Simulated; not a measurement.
# SiC (F-43m): Ge_Si, q = 0, part 2 of 2

Wanted: the geometry of Ge_Si at charge 0 in SiC (F-43m), and the states that it brings. We take a cell of 54 host atoms with 1 Si taken out and 1 Ge put in.

Plane-wave PAW DFT, PBE; relaxation and single points of a defect supercell.

So far: Starting point; Relaxing the atoms, PBE.

### 3. Single point on the relaxed structure

Level of this step: plane-wave PAW DFT, PBE; single point of a neutral defect supercell on the structure relaxed with PBE; PAW set soft_1.

Defect states can disperse in a cell of this size, so the energy is taken again at a 2×2×2 shifted mesh, on the relaxed structure. This run also reports how far each state near the gap is spread.

The sampling is now a 2×2×2 shifted mesh.

q0.point/input.yaml reads:

```yaml
crystal:
  checkpoint: "../q0.relax_smeared.run"
  host: checkpoint
basis:
  ecutwfc: 420
  xc_grid: 2
hamiltonian:
  xc: pbe
  pseudopotentials: { kind: paw, paw: { folder: soft_1 } }
kpoints:
  mp_grid: { grid: [2, 2, 2], shift: [0.5, 0.5, 0.5] }
scf:
  occupations: { method: fermi_dirac, width: 0.01 }
  max_iter: 60
output:
  forces: true
  eigenvalues: true
  charged_corrections:
    epsilon: 7.06
    static_epsilon: 10.43
    defect_position: [0.333333, 0.666667, 0.666667]
  eigenstates: { localisation: true }
  populations: true
  band_densities: [{ bands: [v1, v1] }, { bands: [c1, c1] }]
  write_density: true
  write_potential: true
  volumetric_format: npy
checkpoint:
  read: "../q0.relax_smeared.run"
  write: "../q0.point.run"
  compress: false
  write_wavefunctions: false
  write_every: 100000
```

Command:

```sh
$ dft run input.yaml --threads 4 --pin off --max-ram 7536MiB --backend cpu --events-out ev --progress --plain --runs-dir out
```

Numbers of over 12 decimals in the logs are rounded to 6 here.

Log:

```text
[...]
Warning: the structure is left as typed, atoms and lattice, because the structure lies near a more symmetric one, of 24 operations (crystal.symmetry.tolerance = 1.0e-5, fractional), and moving it onto that would take the farthest atom 1.08 tolerances from [...]
crystal.checkpoint: the structure is that of <dir>, a `relax` run, at its step 6: its result, under pbe at a charge of 0 e; 54 atoms read, 0 with a starting moment; crystal.structure_sha256 for this input is
[...]
Crystal: 54 atoms, lattice volume = 566.950 Å³
Basis set: ecut = 420 eV, 11017 PW (Γ), exchange–correlation on 128×128×128 points (8 copies of the dense FFT grid, shifted against one another)
Bands: 167, of which v1, the nominal top of the filled ones, is band 113 counted from 1 (112 counted from 0)
Symmetry: 1 space group operations
[...]
k-points: 4 of 8 (time reversal used)
[...]
SCF iter   7: F=-27611.190754 eV  HF=-27611.190754 eV  |F-HF|=9.75e-9  |Δ(HF+E_count)|=   1.44e-6  Δρ=3.81e-6  dr2=5.88e-8  ethr=4.42e-11  ⟨swp⟩=13.8  Hψ=5118  notcnv=0
SCF 1 converged in 7 iterations: F = -27611.190754 eV  dr2 = 5.88e-8
[...]
SCF converged after 7 iterations
Free energy (F): -27611.190754 eV
[...]
Internal energy: -27611.190754 eV  (E = F + TS)
E sigma→0 (E₀):  -27611.190754 eV
Fermi energy:    10.316266 eV
[...]
--- Forces (eV/Å), atoms counted from 1 ---
  atom   1  Si    -0.01110458    -0.00426465    -0.00413634
  atom   2  C      0.00514512     0.00284741     0.00313491
  [... 15 atoms left out ...]
  atom  18  C     -0.01769601     0.01701090     0.01726903
  [... 10 atoms left out ...]
  atom  29  Si     0.00327392    -0.03047231     0.00336397
  atom  30  C      0.01715075    -0.01833376     0.01712559
  [... 2 atoms left out ...]
  atom  33  Si     0.00358854     0.00324025    -0.03046437
  atom  34  C      0.01619710     0.01660441    -0.01755451
  atom  35  Ge    -0.00195770    -0.00188711    -0.00293170
  atom  36  C     -0.00694219    -0.00685864    -0.00665689
  [... 10 atoms left out ...]
  atom  47  Si    -0.00043161    -0.00796671     0.02148495
  [... 3 atoms left out ...]
  atom  51  Si    -0.00019248     0.02121646    -0.00781092
  [... 1 atom left out ...]
  atom  53  Si    -0.03128730    -0.00892615    -0.00903956
  [... 1 atom left out ...]
  max |Σ_I F_I| component: 3.75e-6 eV/Å
--- Band table (eV) ---
[...]
[... further k-points left out ...]
--- Löwdin populations: 54 sites ---
  site symbol       q [e]
     0     Si      3.0075
     1      C      4.9180
  [... 15 atoms left out ...]
    17      C      4.8813
  [... 10 atoms left out ...]
    28     Si      3.0017
    29      C      4.8813
  [... 2 atoms left out ...]
    32     Si      3.0017
    33      C      4.8812
    34     Ge     13.2039
    35      C      4.8811
  [... 10 atoms left out ...]
    46     Si      3.0017
  [... 3 atoms left out ...]
    50     Si      3.0017
  [... 1 atom left out ...]
    52     Si      3.0016
  [... 1 atom left out ...]
  spilling = 0.008892 (of n_electrons = 226.000000)
--- Band densities, each state counted as filled ---
  window                                       electrons  max residual (eV)  cut levels
  bands: [v1, v1]                               2.000000             3.0e-9           1
  bands: [c1, c1]                               2.000000             4.8e-4           0
```

The job ended after 27 s (4 threads of Arm Neoverse V2, shared host; peak memory 2 GiB; 1.8 min of CPU time).

Under PBE at a 2×2×2 shifted mesh the largest force component on this structure is 0.03 eV/Å.

From eigenstates.tsv, first k-point; energies on the run's zero. The participation number counts the atoms that a state is spread over, of 54; bands count from 0.

| spin | band | energy (eV) | occupation | participation | largest share on | share |
| --- | --- | --- | --- | --- | --- | --- |
| both | 107 | 8.632 | 2.00 | 36.8 | C16 | 0.05 |
| both | 108 | 8.713 | 2.00 | 41.7 | C36 | 0.04 |
| both | 109 | 8.835 | 2.00 | 41.0 | C34 | 0.05 |
| both | 110 | 8.835 | 2.00 | 41.0 | C18 | 0.04 |
| both | 111 | 9.347 | 2.00 | 40.0 | C34 | 0.04 |
| both | 112 | 9.347 | 2.00 | 40.0 | C18 | 0.04 |
| both | 113 | 11.876 | 0.00 | 50.1 | Si9 | 0.03 |
| both | 114 | 11.893 | 0.00 | 50.1 | Si27 | 0.03 |
| both | 115 | 11.893 | 0.00 | 50.1 | Si11 | 0.03 |
| both | 116 | 12.575 | 0.00 | 51.8 | Ge35 | 0.03 |
| both | 117 | 12.618 | 0.00 | 51.5 | Si53 | 0.03 |

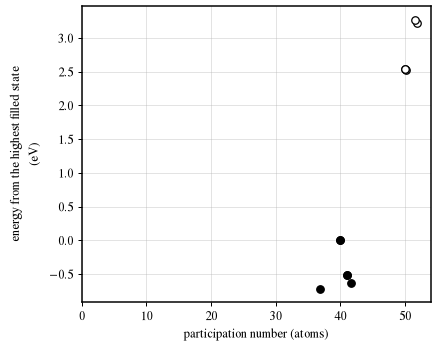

States next to the filling edge at the first k-point: energy against spread. Filled marks are occupied, open marks empty.

Under PBE at the first k-point of a 2×2×2 shifted mesh, the highest filled state is spread over 40 of 54 atoms, and the lowest empty one, 2.53 eV above it, is spread over 50 of 54 atoms.

Löwdin populations of the atoms near the centre, and their excess over far atoms of the same element, which can also hold differences between inequivalent host sites (the log counts sites from 0):

| atom | distance from the centre (Å) | electrons | excess |
| --- | --- | --- | --- |
| Ge35 | 0.00 | 13.204 | - |
| C30 | 1.96 | 4.881 | -0.039 |
| C34 | 1.96 | 4.881 | -0.039 |
| C36 | 1.97 | 4.881 | -0.040 |
| C18 | 1.97 | 4.881 | -0.039 |
| Si47 | 3.10 | 3.002 | -0.004 |
| Si51 | 3.10 | 3.002 | -0.004 |
| Si29 | 3.11 | 3.002 | -0.004 |

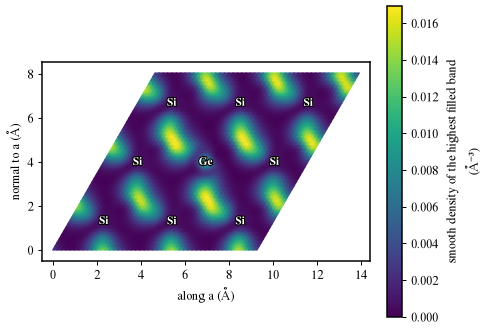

Smooth density of the highest filled band in the ac plane at fractional y = 0.667, through the centre, with atoms of Si and Ge within 0.45 Å of it.

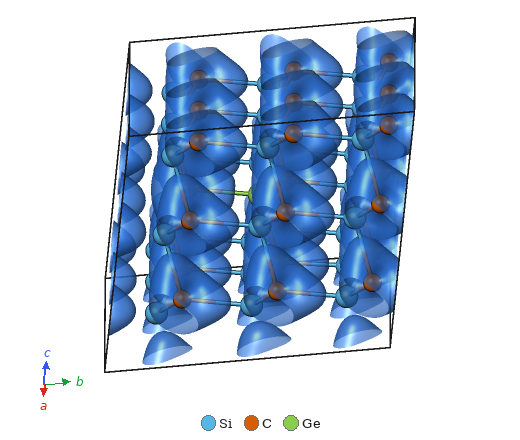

Surface of smooth density of the highest filled band = 0.0058 Å⁻³, which holds about 70 % of the integral of its size.

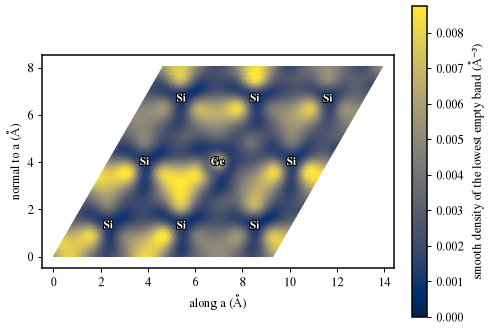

Smooth density of the lowest empty band in the ac plane at fractional y = 0.667, through the centre, with atoms of Si and Ge within 0.45 Å of it.

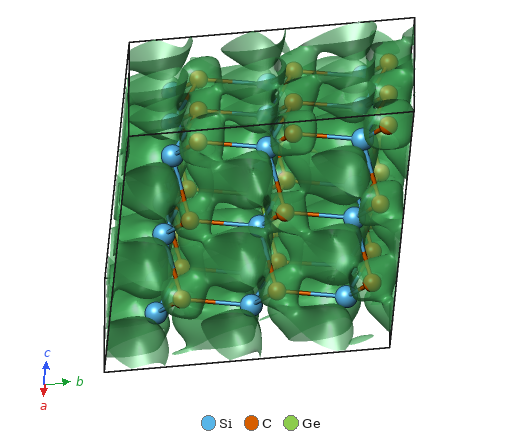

Surface of smooth density of the lowest empty band = 0.0035 Å⁻³, which holds about 70 % of the integral of its size.

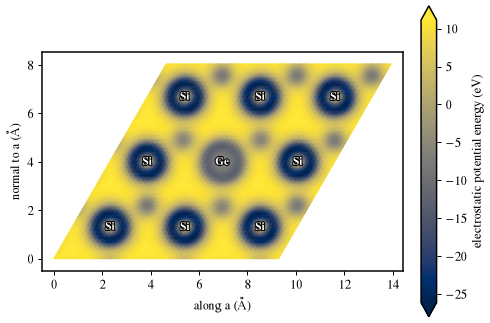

Electrostatic potential energy in the ac plane at fractional y = 0.667, through the centre, with atoms of Si and Ge within 0.45 Å of it. With pseudopotentials it is smooth inside the atoms' cores, unlike the true potential.

### 4. Results

```
charge                                                                 : 0
total moment                                                           : none, the run has no spin polarisation
energy gained in the first finished relaxation of this state as set up : 2.01 eV, from the randomly displaced start
largest displacement from the ideal sites                              : 0.07 Å
neighbours of Ge35                                                     : C 1.96, C 1.96, C 1.96, C 1.96, Si 3.11, Si 3.11, Si 3.11, Si 3.11, Si 3.11, Si 3.11, Si 3.11, Si 3.11, Si 3.11, Si 3.11 Å
move of Ge35 off its site                                              : 0.00 Å
highest filled state at the first k-point                              : spread over 40 of 54 atoms
lowest empty state at the first k-point                                : 2.53 eV above it, spread over 50 of 54 atoms
```

In words: At charge 0 the cell relaxes by 2.01 eV from its start (a figure that depends in part on that start) in its first finished relaxation; after the last one (PBE) atoms stand up to 0.07 Å from the ideal sites; at the first k-point the highest filled state is spread over 40 of 54 atoms and the lowest empty one lies 2.53 eV above it. place-levels (PBE) holds charge 0 at 0 μB, and puts (0/−1) at 1.50 eV (with band filling) above the valence top, with a gap of 1.37 eV. The energy fell by 2.011 eV from the randomly displaced start; against the sites as typed, C36 ends farthest off, by 0.07 Å, once the mean shift is taken out. What this leaves open: PBE makes the gap too small and tends to spread out bound carriers.

[Logs are printed without paths, hosts, clocks, repeated set-up lines and the standing remarks that a program may print on its own settings, such as how far it seeks lower states.]

[Hosts, paths, dates, database ids (printed as entryN), source tags and the programs' standing remarks are cut or masked in the printed files.]

[A defect's name tells the site on which it was built; relaxed atoms can leave that site.]

[For some hosts the program warned that the k-mesh of the response run may be too coarse for force constants and the static dielectric constant; such warnings are not shown here.]
